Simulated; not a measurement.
# From LDA to G0W0: ZnGeN2 (Pna2_1), part 2 of 3

How far does one-shot GW move the LDA gap of ZnGeN2 (Pna2_1)?

LDA, then G0W0 on it, plane waves, PAW. Known limits of the many-body steps: finite bands, screening cutoff and k mesh; no spin-orbit coupling in G0W0; d shells not analysed.

So far. Step 2 (Bands along the symmetry lines): Over mesh and path the gap is 1.838 eV, direct, at k = Γ.

**3. One-shot GW**

G0W0 replaces the xc potential by a self-energy built once from the orbitals of the start. Levels are corrected in the window of bands that the input names, at points of the mesh.

This step: G0W0 on LDA, plane waves, PAW; PAW set soft_1.

File input.yaml:

```yaml
crystal:
  lattice:
    - [5.454, 0.0, 0.0]
    - [0.0, 6.441, 0.0]
    - [0.0, 0.0, 5.194]
  atoms:
    - { symbol: Zn, position: [0.0843486068, 0.6248769667, -0.0005275035] }
    - { symbol: Zn, position: [0.9156513932, 0.3751230333, 0.4994724965] }
    - { symbol: Zn, position: [0.4156513932, 0.1248769667, 0.4994724965] }
    - { symbol: Zn, position: [0.5843486068, 0.8751230333, -0.0005275035] }
    - { symbol: Ge, position: [0.0770975227, 0.1254331051, -0.0002109322] }
    - { symbol: Ge, position: [0.9229024773, 0.8745668949, 0.4997890678] }
    - { symbol: Ge, position: [0.4229024773, 0.6254331051, 0.4997890678] }
    - { symbol: Ge, position: [0.5770975227, 0.3745668949, -0.0002109322] }
    - { symbol: "N", position: [0.0667369332, 0.1109544762, 0.3597355491] }
    - { symbol: "N", position: [0.9332630668, 0.8890455238, 0.8597355491] }
    - { symbol: "N", position: [0.4332630668, 0.6109544762, 0.8597355491] }
    - { symbol: "N", position: [0.5667369332, 0.3890455238, 0.3597355491] }
    - { symbol: "N", position: [0.0967660613, 0.6393794508, 0.3910028866] }
    - { symbol: "N", position: [0.9032339387, 0.3606205492, 0.8910028866] }
    - { symbol: "N", position: [0.4032339387, 0.1393794508, 0.8910028866] }
    - { symbol: "N", position: [0.5967660613, 0.8606205492, 0.3910028866] }
kpoints:
  mp_grid: { grid: [4, 2, 4] }
hamiltonian:
  xc: lda
  pseudopotentials: { kind: paw, paw: { folder: soft_1 }, xc_functional: pbe }
scf:
  occupations: { method: fixed }
gw:
  n_empty_bands: 1000
  ecut_chi: 180.0
  qp_bands: [v4, c4]
  qp_kpoints: band_edges
  screening: { model: contour_deformation }
```

On the command line:

```sh
> dft run input.yaml --threads 3 --pin off --max-ram 92160MiB --backend cuda --events-out ev --progress --plain --runs-dir out --devices 1 --max-vram 13GiB
```

Numbers of over 12 decimals in the logs are rounded to 6 here.

The program printed:

```text
GPUs: using 1 of 1 available (devices: 1).
[...]
GPU FFT provider: cuFFT
GPU libraries: cuBLAS 13.8.2, cuFFT 12.4.0, cuSOLVER 12.3.4
Crystal: 16 atoms, lattice volume = 182.461 Å³
Basis set: ecut = 420 eV, 3603 PW (Γ)
Bands: 88, of which v1, the nominal top of the filled ones, is band 72 counted from 1 (71 counted from 0)
Symmetry: 4 space group operations
[...]
k-points: 18 of 32 (time reversal used)
[...]
GPU buffer pool allocated for 64800 grid points (all kernels)
[...]
SCF iter   1: F=—  HF=-32848.884556 eV  |F-HF|=—  |Δ(HF+E_count)|=         —  Δρ=9.73e-2  dr2=1.65e1  ethr=3.10e-3  ⟨swp⟩=4.5  Hψ=5519  notcnv=0  defer=228
[...]
SCF iter  11: F=-32843.973731 eV  HF=-32843.973731 eV  |F-HF|=7.39e-9  |Δ(HF+E_count)|=   4.31e-8  Δρ=2.98e-6  dr2=1.54e-8  ethr=6.94e-11  ⟨swp⟩=1.0  Hψ=3968  notcnv=0
SCF 1 converged in 11 iterations: F = -32843.973731 eV  dr2 = 1.54e-8
[...]
NSCF: frozen V_eff on 18 k-points
the band table was solved once the SCF had ended and its energy, with any forces and stress, was formed, with the checks that follow a solve (5821 applications of the Hamiltonian). They found nothing against the state; the energy, forces and stress were not computed again (output.eigenvalues in the input reference)
[...]
G₀W₀ screening: q 1/18
[... further progress lines ...]
SCF converged after 11 iterations
Free energy (F): -32843.973731 eV
[...]
Internal energy: -32843.973731 eV  (E = F + TS)
E sigma→0 (E₀):  -32843.973731 eV
Fermi energy:    9.339304 eV
[...]
--- Band table (eV; the first three rows and the last of 18) ---
  k-point 0: bands = [... 68 lower, 8.8146, 9.2447, 9.2720, 9.3393, 11.1758, 13.4392, 14.2077, 14.4799, ... 12 higher]
  k-point 1: bands = [... 68 lower, 8.7950, 8.8283, 9.1281, 9.2155, 12.2898, 13.3627, 13.4615, 14.1906, ... 12 higher]
  k-point 2: bands = [... 68 lower, 8.8894, 8.8894, 8.9661, 8.9661, 13.2571, 13.2571, 13.5637, 13.5637, ... 12 higher]
  k-point 17: bands = [... 68 lower, 8.3403, 8.3403, 8.4996, 8.4996, 14.0953, 14.0953, 14.3628, 14.3628, ... 12 higher]
--- G₀W₀: contour deformation, 7 samples at zero and on the imaginary axis and 1 off it, 32 q-points, 1000 empty bands' worth ---
  eigenvalues of the whole cell's RPA ε∞ on this k-mesh (on a slab, of 1 + 4πα/V) = 6.2006, 6.2657, 6.6205; static W/v taken at q = 0 is 0.155169
  gw.qp_kpoints: band_edges: 13 of 18 stored k-points solved, in 1 pass; an edge of the gap read off the rows below is read off those points alone
    valence top: of the k-points left out ik 8 came nearest to being solved in a further pass, in band 72 (counted from 1, as in the quasiparticle table): it holds the edge there only if its correction is more favourable than any solved in that band by at least 0.577 eV; those differ by 0.114 eV
    conduction bottom: of the k-points left out ik 4 came nearest to being solved in a further pass, in band 73 (counted from 1, as in the quasiparticle table): it holds the edge there only if its correction is more favourable than any solved in that band by at least 2.282 eV; those differ by 0.279 eV
    ik  band        ε_KS         Σx   Σc(E_QP)       V_xc       Z   E_QP_lin       E_QP  E_QP is
     0    69      8.8146   -26.1946     3.7612   -21.7181  0.7605     8.0913     8.0993  root
     0    70      9.2447   -25.6949     3.1789   -21.9258  0.7654     8.6497     8.6545  root
     0    71      9.2720   -25.9817     3.3225   -22.0459  0.7647     8.6533     8.6586  root
     0    72      9.3393   -25.8968     3.2064   -22.0964  0.7653     8.7404     8.7452  root
     0    73     11.1758   -11.8588    -3.9459   -16.4303  0.7988    11.8055    11.8015  root
     0    74     13.4392   -11.0113    -4.7179   -16.6039  0.8007    14.3245    14.3138  root
     0    75     14.2077    -9.5533    -4.5419   -14.8294  0.8093    14.9494    14.9418  root
     0    76     14.4799   -11.1969    -5.0199   -17.1390  0.7875    15.4162    15.4020  root
     1    69      8.7950   -25.8903     3.6378   -21.5574  0.7616     8.0926     8.1001  root
     1    70      8.8283   -25.6804     3.6438   -21.3538  0.7608     8.1383     8.1455  root
     1    71      9.1281   -25.9397     3.3870   -21.9219  0.7641     8.4915     8.4972  root
     1    72      9.2155   -25.7956     3.2770   -21.9064  0.7647     8.5981     8.6033  root
     1    73     12.2898   -12.4171    -3.9970   -17.0930  0.7901    12.9742    12.9687  root
     1    74     13.3627   -10.3218    -4.4010   -15.4343  0.8069    14.0807    14.0741  root
     1    75     13.4615   -11.1089    -4.7256   -16.7024  0.7976    14.3401    14.3294  root
     1    76     14.1906    -9.7883    -4.5287   -15.0489  0.8054    14.9301    14.9224  root
     2    69      8.8894   -25.6805     3.5601   -21.4499  0.7620     8.2121     8.2190  root
     2    70      8.8894   -25.6805     3.5601   -21.4499  0.7620     8.2121     8.2190  root
     2    71      8.9661   -25.7322     3.4397   -21.6410  0.7633     8.3083     8.3145  root
     2    72      8.9661   -25.7322     3.4397   -21.6410  0.7633     8.3083     8.3145  root
     2    73     13.2571   -11.2969    -4.6255   -16.7396  0.7921    14.0837    14.0742  root
     2    74     13.2571   -11.2969    -4.6255   -16.7396  0.7921    14.0837    14.0742  root
     2    75     13.5637   -10.0677    -4.4169   -15.1866  0.8063    14.2721    14.2656  root
     2    76     13.5637   -10.0677    -4.4169   -15.1866  0.8063    14.2721    14.2656  root
     3    69      8.7021   -25.6588     3.4418   -21.5528  0.7635     8.0314     8.0381  root
     3    70      8.7021   -25.6588     3.4418   -21.5528  0.7635     8.0314     8.0381  root
     3    71      8.9321   -25.5898     3.4666   -21.4638  0.7627     8.2662     8.2727  root
     3    72      8.9321   -25.5898     3.4666   -21.4638  0.7627     8.2662     8.2727  root
     3    73     13.1639   -12.2231    -4.3529   -17.3565  0.7855    13.9524    13.9444  root
     3    74     13.1639   -12.2231    -4.3529   -17.3565  0.7855    13.9524    13.9444  root
     3    75     14.4176    -8.8419    -4.3315   -13.7891  0.8112    15.0384    15.0333  root
     3    76     14.4176    -8.8419    -4.3315   -13.7891  0.8112    15.0384    15.0333  root
     5    69      8.3992   -25.2315     3.7070   -20.8004  0.7599     7.6664     7.6752  root
     5    70      8.3992   -25.2315     3.7070   -20.8004  0.7599     7.6664     7.6752  root
     5    71      8.8191   -25.5146     3.6638   -21.1678  0.7598     8.1290     8.1363  root
     5    72      8.8191   -25.5146     3.6638   -21.1678  0.7598     8.1290     8.1363  root
     5    73     14.0927   -11.6403    -4.9445   -17.4900  0.7815    15.0111    14.9978  root
     5    74     14.0927   -11.6403    -4.9445   -17.4900  0.7815    15.0111    14.9978  root
     5    75     14.5019   -10.8563    -4.7189   -16.3907  0.7999    15.3272    15.3173  root
     5    76     14.5019   -10.8563    -4.7189   -16.3907  0.7999    15.3272    15.3173  root
[...]
14    73     13.5328   -10.6258    -4.3923   -15.7378  0.8042    14.2592    14.2524  root
    14    74     13.5328   -10.6258    -4.3923   -15.7378  0.8042    14.2592    14.2524  root
    14    75     13.5328   -10.6258    -4.3923   -15.7378  0.8042    14.2592    14.2524  root
    14    76     13.5328   -10.6258    -4.3923   -15.7378  0.8042    14.2592    14.2524  root
    16    69      8.3965   -25.1164     3.6588   -20.7523  0.7597     7.6830     7.6913  root
    16    70      8.5366   -25.4656     3.6181   -21.1498  0.7612     7.8312     7.8390  root
    16    71      8.6474   -25.5042     3.6150   -21.2014  0.7605     7.9522     7.9597  root
    16    72      8.8583   -25.4893     3.6076   -21.2013  0.7610     8.1708     8.1780  root
    16    73     13.8611   -10.8991    -4.7251   -16.4405  0.7931    14.6871    14.6773  root
    16    74     13.9297   -10.8918    -4.7273   -16.4329  0.7929    14.7532    14.7435  root
    16    75     13.9890   -10.7145    -4.6215   -16.1371  0.7962    14.7992    14.7900  root
    16    76     14.2472   -10.4057    -4.6925   -15.8998  0.7936    15.0584    15.0488  root
```

The job ended after 3.5 min (1 × NVIDIA H100 80GB HBM3 (shared by 6 runs) with 3 threads of AMD EPYC 7R13 (Zen 3), shared host; peak memory 5.1 GiB; 6.2 min of CPU time).

Numbers from this step:

| Property | Result |
| --- | --- |
| bands summed | 1072 |
| RPA ε∞ on this mesh (eigenvalues) | 6.201, 6.266, 6.621 |
| plane waves in the screening matrix | 979 |
| q-points in the mesh | 32 |
| G0W0 gap over the corrected points | 3.056 eV |
| k of the valence top | 0, 0, 0 |
| k of the conduction bottom | 0, 0, 0 |
| starting gap on the mesh | 1.837 eV |
| Z at the valence top | 0.7653 |
| Z at the conduction bottom | 0.7988 |
| least direct G0W0 gap over the corrected points | 3.056 eV |

Over 13 of 18 irreducible mesh points the G0W0 gap is 3.056 eV, direct, at k = Γ. The LDA gap of this run on the mesh is 1.837 eV. The two states that bound the G0W0 gap lie that far apart at the start, so the correction of the gap is 3.056 − 1.837 = +1.219 eV. The start of this run differs from the step before in mesh (4×4×4 and 4×2×4).

Labels follow the order of the start: v1 is the top filled band, c1 the lowest empty one; levels that stay degenerate share a row, the window can cut a multiplet, doubted levels are not marked in this list, bands outside the window were not corrected, and the list may be a part of the corrected levels. The levels before and after the correction (eV, zero at the valence-band top of each column):

|  | conduction bottom | valence top |
| --- | --- | --- |
| Kohn-Sham | 1.84 | 0.00 |
| G0W0 | 3.06 | 0.00 |

|  | level | occupation | energy (eV) |
| --- | --- | --- | --- |
| Kohn-Sham | Γ v4 | 2 | -0.525 |
| Kohn-Sham | Γ v3 | 2 | -0.095 |
| Kohn-Sham | Γ v2 | 2 | -0.067 |
| Kohn-Sham | Γ v1 | 2 | 0.000 |
| Kohn-Sham | Γ c1 | 0 | 1.837 |
| Kohn-Sham | Γ c2 | 0 | 4.100 |
| Kohn-Sham | Γ c3 | 0 | 4.868 |
| Kohn-Sham | Γ c4 | 0 | 5.141 |
| G0W0 | Γ v4 | 2 | -0.646 |
| G0W0 | Γ v3 | 2 | -0.091 |
| G0W0 | Γ v2 | 2 | -0.087 |
| G0W0 | Γ v1 | 2 | 0.000 |
| G0W0 | Γ c1 | 0 | 3.056 |
| G0W0 | Γ c2 | 0 | 5.569 |
| G0W0 | Γ c3 | 0 | 6.197 |
| G0W0 | Γ c4 | 0 | 6.657 |

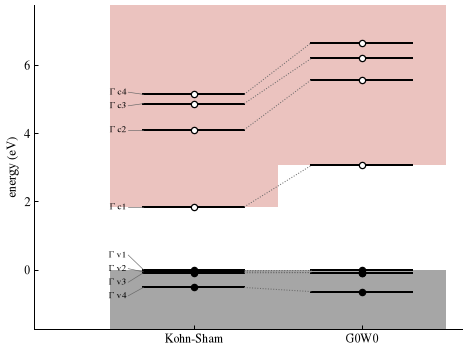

Levels before and after the correction. Shaded: valence and conduction bands. Filled marks are occupied levels, open marks empty ones.

The parts of the quasiparticle energy for the two states that bound the G0W0 gap, in eV on the run's own scale (QP = start + Σx + Σc − Vxc, with Σc at the quasiparticle energy):

| edge | k | band | start | Σx | Σc | Vxc | Z | QP |
| --- | --- | --- | --- | --- | --- | --- | --- | --- |
| valence top | Γ | 72 | 9.339 | −25.897 | 3.206 | −22.096 | 0.765 | 8.745 |
| conduction bottom | Γ | 73 | 11.176 | −11.859 | −3.946 | −16.430 | 0.799 | 11.802 |

[end of part 2 of 3]

[Paths, hosts, dates, memory and timing lines, banners, echoed tables and standing remarks are left out of the program output.]

[Logs are printed without paths, hosts, clocks, repeated set-up lines and the standing remarks that a program may print on its own settings, such as how far it seeks lower states.]

[Runs of the session that timed out or met a known fault of the program may be left out.]

[Cells called generated may have been cut or substituted from an entry of the Crystallography Open Database or the Materials Project.]

[Hosts, paths, dates, database ids (printed as entryN), source tags and the programs' standing remarks are cut or masked in the printed files.]

[Where an RPA ε∞ is given, it is that of the G0W0 mesh and is not shown converged in it. Names of k-points follow the symmetry that the program found, which can be lower than the space group named. Band edges on a path are those of the sampled points; other points can move an edge, and change direct to indirect where valleys lie close.]

[Hybrid gaps are those of their k-mesh and are not shown converged in it.]
